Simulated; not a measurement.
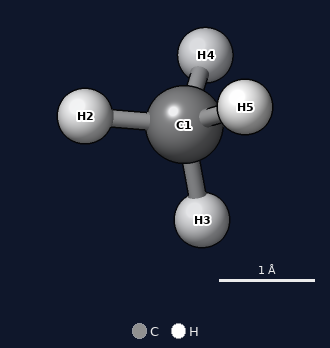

The structure as given in the input (ball-and-stick view, seen at a tilt; atoms are numbered from 1 in the order of the input). Bond lengths as drawn: C–H 1.09 Å.

**CH4: single-point calculation**

CH4, computed with RKS BHLYP-D4/def2-TZVPP.

The geometry comes from this level: PBE0-D4/def2-TZVP.

Input:
```yaml
crystal:
  periodic: [false, false, false]
  atoms:
    - {symbol: C, position_ang: [0.745103, 0.266220, 1.626879]}
    - {symbol: H, position_ang: [1.194054, -0.359439, 0.856078]}
    - {symbol: H, position_ang: [1.223543, 1.245113, 1.624356]}
    - {symbol: H, position_ang: [-0.319580, 0.381827, 1.426317]}
    - {symbol: H, position_ang: [0.882399, -0.202622, 2.600773]}
basis:
  gaussian: {orbitals: def2-TZVPP}
hamiltonian: {xc: {name: BHLYP}, dispersion: d4}
```

Machine: 4 threads of Arm Neoverse V1, 23 GiB of memory available, shared host.

Command:
```bash
dft run in.yaml --threads 4 --pin off --events-out ev --progress --plain --max-ram 9574MiB
```

Output:
```
Functional definition: BHLYP
  name "BHLYP"
  cite "Becke, J. Chem. Phys. 98, 1372 (1993) doi:10.1063/1.464304"
  cite "Becke, Phys. Rev. A 38, 3098 (1988) doi:10.1103/PhysRevA.38.3098"
  cite "Lee, Yang & Parr, Phys. Rev. B 37, 785 (1988) doi:10.1103/PhysRevB.37.785"
  parameter a = 0.5
  exchange = (1 - a)*b88_x + a*exact_x
  correlation = lyp_c
457 factors; their error is unknown
mean field evaluation 1: about -1099.0675 eV, gradient 3.7e1 eV
mean field evaluation 2: about -1100.1197 eV, gradient 2.9e1 eV
mean field evaluation 4: about -1102.1322 eV, gradient 9.4e-2 eV
mean field evaluation 8: about -1102.1299 eV, gradient 7.4e-5 eV
mean field -1102.12986136 eV, -40.5025253546 hartree, gradient 7.7e-5 eV, S^2 0.000000; 0 other end points of the search recorded, 0 dependent functions left out
reference -1102.12998612 eV, -40.5025299395 hartree; 5, 5 occupied and 82, 82 virtual orbitals, 457 factors
Total energy: -1102.15274659 eV, -40.5033663712 hartree
```

Summary:

- outcome: converged
- total energy: −1102.1527 eV
- mean-field energy: −1102.1300 eV
- dispersion energy: −0.0228 eV
- SCF solution under orbital rotations: stable
- peak memory: 0.45 GiB

Timing: the BHLYP-D4/def2-TZVPP run behind this (5 atoms in its input) took 0.25 s of wall time on 4 threads of Arm Neoverse V1. The machine was shared, and the program was a development build.
